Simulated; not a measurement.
**Glassy 76SiO2-24MgO (mol %) (94 atoms): a short ab initio trajectory**

Wanted: a short trajectory of glassy 76SiO2-24MgO (mol %) (94 atoms) with its pair distributions.

Main program and level: unnamed code; Kohn-Sham DFT, RPBE, PAW (set soft_2), plane waves.

### Step 1. Set-up

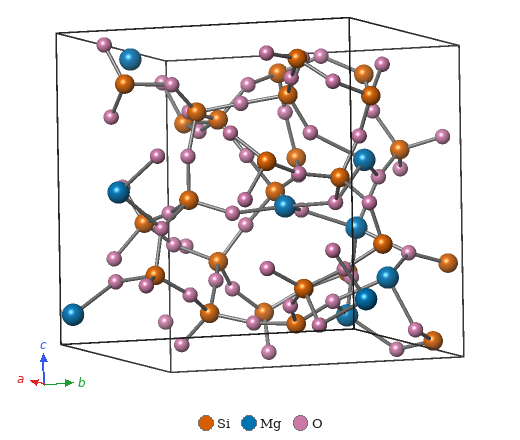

The starting structure, seen slightly off an axis (silicon orange, magnesium blue, oxygen pink). Bonds to atoms that aren't drawn are left out. Some periodic images of atoms are drawn too.

The cell holds 94 atoms: 26 Si, 8 Mg and 60 O. Cell: a = 10.793 Å, b = 10.793 Å, c = 10.793 Å, α = 90.0°, β = 90.0°, γ = 90.0°. 94 atoms (26 Si, 8 Mg, 60 O) placed at random at 2.34 g/cm³, melted at 4000 K for 10 ps at fixed volume with the Morse and Coulomb pair potential with partial charges (Pedone, Malavasi, Menziani, Cormack and Segre, J. Phys. Chem. B 110, 11780 (2006)). Quenched from 4000 K to 300 K at 50 K/ps and fixed volume, held 10 ps at zero pressure.

Before any run, some limits are plain. The quench rate of 50 K/ps is many orders above laboratory rates, so the cell is likely richer in defects and strain than a real sample. The network of bonds at the start is that of the classical potential that made the cell. Sampling is at Γ alone, for a cell whose shortest periodic width is 11 Å.

### Step 2. Single point at the start

The forces at the start show how far the geometry lies from a minimum of this functional.

File input.yaml:

```yaml
crystal:
  lattice:
    - [10.79285, 0.0, 0.0]
    - [0.0, 10.79285, 0.0]
    - [0.0, 0.0, 10.79285]
  atoms:
    - { symbol: Si, position: [0.38818, 0.31951, 0.76094] }
    - { symbol: Si, position: [0.1954, 0.4556, 0.92068] }
    - { symbol: Si, position: [0.16508, 0.11978, 0.77826] }
    - { symbol: Si, position: [0.11286, 0.99338, 0.29121] }
    - { symbol: Si, position: [0.04081, 0.45458, 0.66265] }
    - { symbol: Si, position: [0.87591, 0.18505, 0.83848] }
    - { symbol: Si, position: [0.73254, 0.96965, 0.7749] }
    - { symbol: Si, position: [0.7998, 0.25078, 0.22729] }
    - { symbol: Si, position: [0.06751, 0.34681, 0.16907] }
    - { symbol: Si, position: [0.68176, 0.32538, 0.47582] }
    - { symbol: Si, position: [0.66968, 0.35156, 0.75813] }
    - { symbol: Si, position: [0.30771, 0.28256, 0.31369] }
    - { symbol: Si, position: [0.69582, 0.98962, 0.30051] }
    - { symbol: Si, position: [0.53881, 0.33655, 0.1247] }
    - { symbol: Si, position: [0.1543, 0.85027, 0.65932] }
    - { symbol: Si, position: [0.30063, 0.47794, 0.53017] }
    - { symbol: Si, position: [0.01616, 0.61534, 0.28943] }
    - { symbol: Si, position: [0.22553, 0.98034, 0.03182] }
    - { symbol: Si, position: [0.60533, 0.6399, 0.80494] }
    - { symbol: Si, position: [0.85542, 0.76728, 0.89316] }
    - { symbol: Si, position: [0.53335, 0.62906, 0.07706] }
    - { symbol: Si, position: [0.77949, 0.74884, 0.16206] }
    - { symbol: Si, position: [0.93467, 0.68629, 0.55974] }
    - { symbol: Si, position: [0.13882, 0.72586, 0.90858] }
    - { symbol: Si, position: [0.70503, 0.84993, 0.52028] }
    - { symbol: Si, position: [0.47477, 0.09479, 0.43222] }
    - { symbol: Mg, position: [0.25391, 0.73533, 0.40525] }
    - { symbol: Mg, position: [0.88918, 0.00143, 0.10552] }
    - { symbol: Mg, position: [0.44431, 0.83688, 0.60087] }
    - { symbol: Mg, position: [0.54142, 0.60036, 0.45466] }
    - { symbol: Mg, position: [0.96546, 0.1916, 0.48203] }
    - { symbol: Mg, position: [0.49915, 0.0649, 0.95717] }
    - { symbol: Mg, position: [0.25679, 0.6999, 0.12515] }
    - { symbol: Mg, position: [0.42055, 0.9017, 0.22194] }
    - { symbol: O, position: [0.58539, 0.78916, 0.45402] }
    - { symbol: O, position: [0.54548, 0.01637, 0.31516] }
    - { symbol: O, position: [0.36912, 0.97445, 0.05506] }
    - { symbol: O, position: [0.19948, 0.06072, 0.90948] }
    - { symbol: O, position: [0.26171, 0.81584, 0.56386] }
    - { symbol: O, position: [0.35156, 0.14803, 0.37106] }
    - { symbol: O, position: [0.56926, 0.21553, 0.44918] }
    - { symbol: O, position: [0.52038, 0.47984, 0.0882] }
    - { symbol: O, position: [0.2778, 0.21222, 0.73836] }
    - { symbol: O, position: [0.03999, 0.47226, 0.24095] }
    - { symbol: O, position: [0.16892, 0.83492, 0.01727] }
    - { symbol: O, position: [0.79558, 0.27257, 0.37735] }
    - { symbol: O, position: [0.10395, 0.4423, 0.8042] }
    - { symbol: O, position: [0.85661, 0.88779, 0.81383] }
    - { symbol: O, position: [0.98958, 0.71243, 0.90146] }
    - { symbol: O, position: [0.94362, 0.56798, 0.65565] }
    - { symbol: O, position: [0.37518, 0.41036, 0.64255] }
    - { symbol: O, position: [0.19414, 0.60146, 0.96801] }
    - { symbol: O, position: [0.53003, 0.27377, 0.77594] }
    - { symbol: O, position: [0.99517, 0.63374, 0.43411] }
    - { symbol: O, position: [0.75024, 0.96593, 0.42954] }
    - { symbol: O, position: [0.42961, 0.71659, 0.15384] }
    - { symbol: O, position: [0.68044, 0.32353, 0.17162] }
    - { symbol: O, position: [0.78607, 0.10333, 0.7445] }
    - { symbol: O, position: [0.2861, 0.37028, 0.42958] }
    - { symbol: O, position: [0.23979, 0.90683, 0.31731] }
    - { symbol: O, position: [0.63154, 0.48855, 0.783] }
    - { symbol: O, position: [0.68924, 0.91187, 0.6521] }
    - { symbol: O, position: [0.71477, 0.86376, 0.2252] }
    - { symbol: O, position: [0.65014, 0.46107, 0.42985] }
    - { symbol: O, position: [0.07488, 0.08597, 0.39432] }
    - { symbol: O, position: [0.63147, 0.97259, 0.8843] }
    - { symbol: O, position: [0.83176, 0.81952, 0.03664] }
    - { symbol: O, position: [0.02255, 0.80158, 0.61198] }
    - { symbol: O, position: [0.15122, 0.04148, 0.14611] }
    - { symbol: O, position: [0.67085, 0.66123, 0.12044] }
    - { symbol: O, position: [0.43903, 0.32247, 0.24021] }
    - { symbol: O, position: [0.51548, 0.65683, 0.92951] }
    - { symbol: O, position: [0.12788, 0.38327, 0.03432] }
    - { symbol: O, position: [0.99135, 0.33587, 0.58899] }
    - { symbol: O, position: [0.80814, 0.74914, 0.52899] }
    - { symbol: O, position: [0.79471, 0.31472, 0.83698] }
    - { symbol: O, position: [0.50192, 0.22597, 0.03314] }
    - { symbol: O, position: [0.98302, 0.92574, 0.25747] }
    [... 10 atom lines left out ...]
    - { symbol: O, position: [0.70746, 0.33384, 0.61372] }
    - { symbol: O, position: [0.93775, 0.27089, 0.1808] }
    - { symbol: O, position: [0.15217, 0.99572, 0.69388] }
    - { symbol: O, position: [0.02003, 0.1775, 0.79412] }
    - { symbol: O, position: [0.14884, 0.67604, 0.25794] }
    - { symbol: O, position: [0.54571, 0.69202, 0.68663] }
kpoints:
  mp_grid: { grid: [1, 1, 1] }
hamiltonian:
  xc: rpbe
scf:
  occupations: { method: fermi_dirac, width: 0.078 }
output:
  forces: true
```

The run is started by

```bash
$ dft run input.yaml --threads 4 --pin off --max-ram 8192MiB --backend cpu --events-out ev --progress --plain --runs-dir out
```

Numbers of over 12 decimals in the logs are rounded to 6 here.

Output:

```text
Engine: dft, x86_64-unknown-linux-gnu
Pseudopotentials: kind: paw
Pseudopotential: Si, paw, valence charge 4, recommended cutoff 420 eV (normal), Si.paw
Pseudopotential: Mg, paw, valence charge 10, recommended cutoff 420 eV (normal), Mg.paw
Pseudopotential: O, paw, valence charge 6, recommended cutoff 420 eV (normal), O.paw
[... 5 lines on functional and potentials left out ...]
Crystal: 94 atoms, lattice volume = 1257.212 Å³
Basis set: ecut = 420 eV, 24573 PW (Γ), exchange–correlation on 150×150×150 points (8 copies of the dense FFT grid, shifted against one another)
Bands: 366, of which v1, the nominal top of the filled ones, is band 272 counted from 1 (271 counted from 0)
Symmetry: 1 space group operations
Space group: P1 (ITA 1), of the structure as read, at distance tolerance 1.1e-4 Å
k-points: 1
[... 10 lines on functional and potentials left out ...]
Initial density: superposition of atomic densities (neutral atoms: chi_scale 0, normalization atom), corrected by the library's trained network
Initial wavefunctions: pseudopotential atomic-orbital guess
Functional: x = rpbe, c = pbe(β = 0.066725)
SCF iter   1: F=—  HF=-66268.988443 eV  |F-HF|=—  |Δ(HF+E_count)|=         —  Δρ=4.33e-3  dr2=2.93e-1  ethr=1.77e-3  ⟨swp⟩=5.0  Hψ=1560  notcnv=0  defer=80
preconditioner: auto → Resta (q_TF=auto, 2.373 Å⁻¹)  ε∞=3.0  [insulator: Δε(μ)=2.709 eV  Ē_g=16.117 eV  σ=0.078 eV  W_gap=1.00  n_scr=256 (ndim 8)  ℏωp=22.9 eV  f_vac=0.155  D(μ)=0.00/eV (n_scr^D=0)  ε∞_Penn≈3.0]
SCF iter   2: F=—  HF=-66268.943751 eV  |F-HF|=—  |Δ(HF+E_count)|=   4.47e-2  Δρ=2.26e-3  dr2=5.17e-2  ethr=5.38e-5  ⟨swp⟩=2.0  Hψ=685  notcnv=0  defer=82
SCF iter   3: F=—  HF=-66268.946423 eV  |F-HF|=—  |Δ(HF+E_count)|=   2.67e-3  Δρ=8.48e-4  dr2=1.45e-2  ethr=9.51e-6  ⟨swp⟩=2.0  Hψ=466  notcnv=0  defer=31
automatic band count: iteration 3 solves 315 bands in place of 366: the levels show a gap, and the empty bands left out lie too high to hold charge; the band table lists the bands solved (type scf.n_extra_bands for more)
SCF iter   4: F=—  HF=-66268.948135 eV  |F-HF|=—  |Δ(HF+E_count)|=   1.71e-3  Δρ=2.88e-4  dr2=1.07e-3  ethr=2.66e-6  ⟨swp⟩=2.0  Hψ=466  notcnv=0  defer=31
SCF iter   5: F=—  HF=-66268.948655 eV  |F-HF|=—  |Δ(HF+E_count)|=   5.20e-4  Δρ=1.51e-4  dr2=2.65e-4  ethr=1.97e-7  ⟨swp⟩=2.0  Hψ=535  notcnv=0  defer=31
SCF iter   6: F=—  HF=-66268.948830 eV  |F-HF|=—  |Δ(HF+E_count)|=   1.76e-4  Δρ=4.30e-5  dr2=2.10e-5  ethr=4.86e-8  ⟨swp⟩=2.0  Hψ=481  notcnv=0  defer=31
SCF iter   7: F=—  HF=-66268.947248 eV  |F-HF|=—  |Δ(HF+E_count)|=   1.58e-3  Δρ=1.85e-5  dr2=3.76e-6  ethr=3.86e-9  ⟨swp⟩=2.0  Hψ=586  notcnv=0  defer=38
SCF iter   8: F=—  HF=-66268.947252 eV  |F-HF|=—  |Δ(HF+E_count)|=   4.29e-6  Δρ=1.02e-5  dr2=1.10e-6  ethr=6.92e-10  ⟨swp⟩=3.0  Hψ=482  notcnv=0  defer=38
SCF iter   9: F=-66268.947253 eV  HF=-66268.947253 eV  |F-HF|=7.49e-8  |Δ(HF+E_count)|=   5.51e-7  Δρ=2.56e-6  dr2=8.74e-8  ethr=1.84e-11  ⟨swp⟩=3.0  Hψ=1383  notcnv=0
SCF 1 converged in 9 iterations: F = -66268.947253 eV  dr2 = 8.74e-8
  greatest PAW one-centre occupation: 1.000 electrons in one spin orbital (limit 2), on the Mg atom at site 32 (counted from 0), in its partial waves of l = 0
SCF converged after 9 iterations
Free energy (F): -66268.947253 eV
Harris-Foulkes:  -66268.947253 eV  (|F-HF|=7.49e-8)
Internal energy: -66268.947252 eV  (E = F + TS)
E sigma→0 (E₀):  -66268.947253 eV
Entropy (-TS):   -0.000001 eV (-0.000 meV/atom)
Fermi energy:    5.931386 eV
--- Per-component energies (eV) ---
  E_band       = -4806.166116
  E_kinetic    = 12530.809585
  E_local      = -45983.696867  (includes V_loc(G=0)·N_el)
  E_nonlocal   = 4206.112558
  E_hartree    = 17072.179646
  E_xc         = -6179.812776
  E_vxc        = -7249.313089  (∫ρ·V_xc dr)
  E_paw        = -25395.293048  (= ΣΔE_a)
  E_vpaw       = -2454.586410  (= ΣTr[D̂ρ^β])
  E_aug_tail   = 0.152437  (compensation charges beyond the density's cutoff)
  E_ewald      = -22517.316811
  E_core_change = -2.081977  (= ΣΔE_core)
  E_smearing   = -0.000001  (= −TS)
  E_closure    = 0.000000  (closes the sum)
  Σ components = -66268.947253   (vs F -66268.947253, Δ=0.00e0)
--- Forces (eV/Å), atoms counted from 1 ---
  atom   1  Si    -1.61852475     0.48841715    -0.88557768
  atom   2  Si    -1.01684457    -2.39357392    -1.04787486
  atom   3  Si    -2.11587261     0.43600007    -0.03883002
  atom   4  Si    -0.27409875    -2.25412959    -1.59562425
  atom   5  Si     2.55234718    -1.09095583    -1.17240781
  atom   6  Si    -0.34414654    -1.31480180     0.36301903
  atom   7  Si     0.42429374     0.68195792     3.90924045
  atom   8  Si    -2.98062559     0.20638396     0.44515332
  atom   9  Si     1.78861304     0.56657192    -0.08638333
  atom  10  Si    -3.28266148    -0.86011356    -5.01072602
  atom  11  Si    -0.32125346    -1.75513901    -0.33133092
  atom  12  Si     4.95744796    -0.41955831     0.83164552
  atom  13  Si    -0.94421343     1.27872008    -1.44016600
  atom  14  Si    -2.28240200    -2.07333057     0.57155855
[...]
atom  93  O      0.66766278     0.08019406     0.51823839
  atom  94  O     -1.93139949     1.46661382    -2.52932741
  max |Σ_I F_I| component: 1.94e-4 eV/Å
```

Run time: 17 s. Hardware: 4 threads of Intel Xeon Platinum 8375C at 2.90GHz (Ice Lake), shared host; peak memory 1.6 GiB; 55 s of CPU time.

The run gave:

- free energy: -66268.9473 eV
- free energy per atom: -704.9888 eV/atom
- SCF cycles: 9
- r.m.s. force component: 1.3 eV/Å
- longest force: 6.052 eV/Å
- Fermi energy: 5.931 eV

The r.m.s. force component of 1.3 eV/Å sets the starting point.

Neighbours are counted within 2.08 Å (O-Si), 2.52 Å (O-Mg).

Length of the force by element and coordination:

| element | coordination | atoms | mean length of the force (eV/Å) | spread | least | most |
| --- | --- | --- | --- | --- | --- | --- |
| Mg | all | 8 | 0.992 | 0.235 | 0.592 | 1.36 |
| Mg | 3 | 3 | 1.04 | 0.229 | 0.834 | 1.36 |
| Mg | 4 | 5 | 0.962 | 0.234 | 0.592 | 1.32 |
| O | all | 60 | 1.78 | 0.931 | 0.288 | 4.18 |
| O | 2 | 47 | 1.78 | 0.930 | 0.288 | 4.11 |
| O | 3 | 13 | 1.79 | 0.935 | 0.551 | 4.18 |
| Si | all | 26 | 2.71 | 1.14 | 0.811 | 6.05 |

[end of part 1 of 3]

[Logs are printed without paths, hosts, clocks, repeated set-up lines and the standing remarks that a program may print on its own settings, such as how far it seeks lower states.]

[Hosts, paths, dates, database ids (printed as entryN), source tags and the programs' standing remarks are cut or masked in the printed files.]
